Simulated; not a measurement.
# H interstitial in Al₂Se₃: how the atoms around it move

An H interstitial in Al₂Se₃, a crystal with space group Cc: neutral, in a supercell of 41 atoms whose total spin moment was set to 1 μB. The atoms were relaxed with PBEsol.

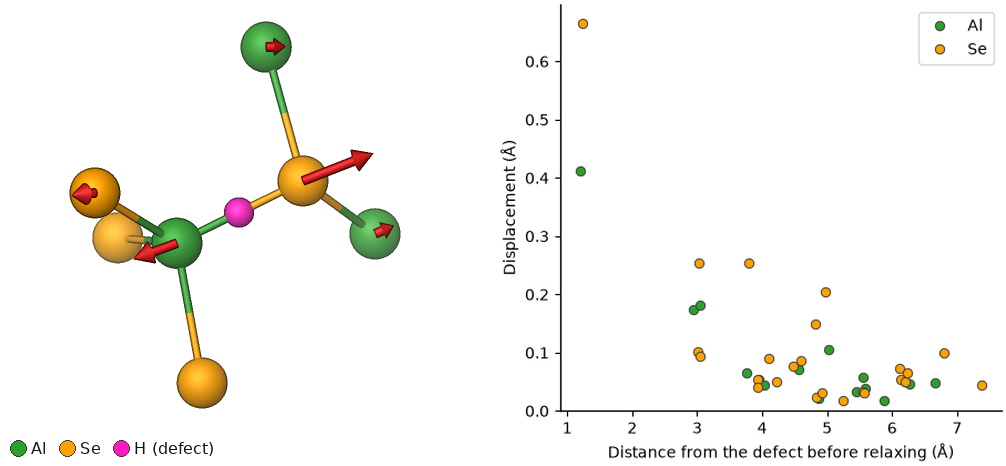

Left: the surroundings of the defect before relaxing, with arrows 2 times as long as the displacements. Right: how far each other atom moves.

The nearest neighbours of the H atom are one Al and one Se. Their distance from it grows from 1.21 to 1.75 Å on average. The largest displacement of another atom is 0.67 Å; beyond 5.0 Å, half the shortest distance between a defect and its periodic image, no atom moves by more than 0.11 Å.

Cost of the run (relaxation of atoms, PBEsol, spin-polarised, Al16HSe24, 41 atoms, k-mesh 1×1×1, cutoff 420 eV): 3.4 min of wall time on 4 threads of Arm Neoverse V2, shared host.
